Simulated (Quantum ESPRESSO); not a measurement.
# Neighbours in CaPd₂Ge₂, shell by shell

CaPd₂Ge₂ in the tetragonal space group I4/mmm, a = 4.349 Å and c = 10.180 Å. The picture shows the structure after relaxing cell and atoms with PBE in Quantum ESPRESSO.

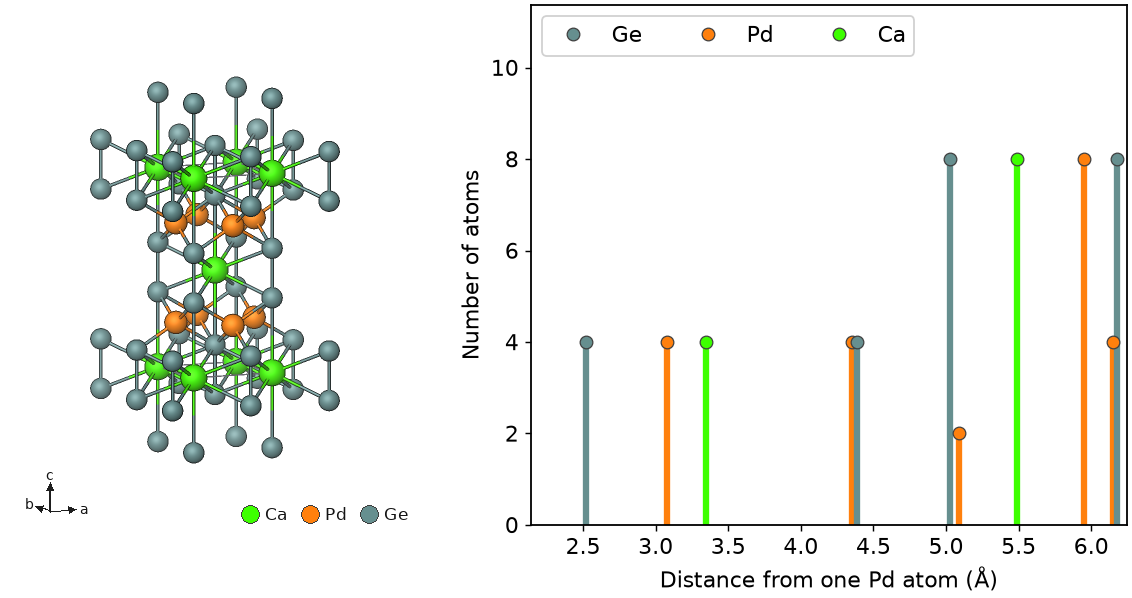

Counting outward from one Pd, the atoms come in shells: 4 Ge at 2.52 Å, 4 Pd at 3.08 Å, 4 Ca at 3.35 Å and 4 Pd at 4.35 Å. These are the distances at which a pair distribution function of the crystal peaks. The nearest other Pd atoms lie 3.08 Å away, 1.22 times as far as the first shell.

```
distance (Å)  element  atoms
       2.523       Ge      4
       3.075       Pd      4
       3.347       Ca      4
       4.349       Pd      4
       4.387       Ge      4
       5.028       Ge      8
       5.090       Pd      2
       5.488       Ca      8
       5.947       Pd      8
       6.150       Pd      4
       6.177       Ge      8
```

Cost of the run (Quantum ESPRESSO's pw.x, cell relaxation, PBE, CaGe2Pd2, 5 atoms, k-mesh 8×8×8, cutoff 612.3 eV): 5.8 min of wall time on 8 MPI ranks of Arm Neoverse V1, shared host.

[This study's Quantum ESPRESSO runs used version 7.5.]
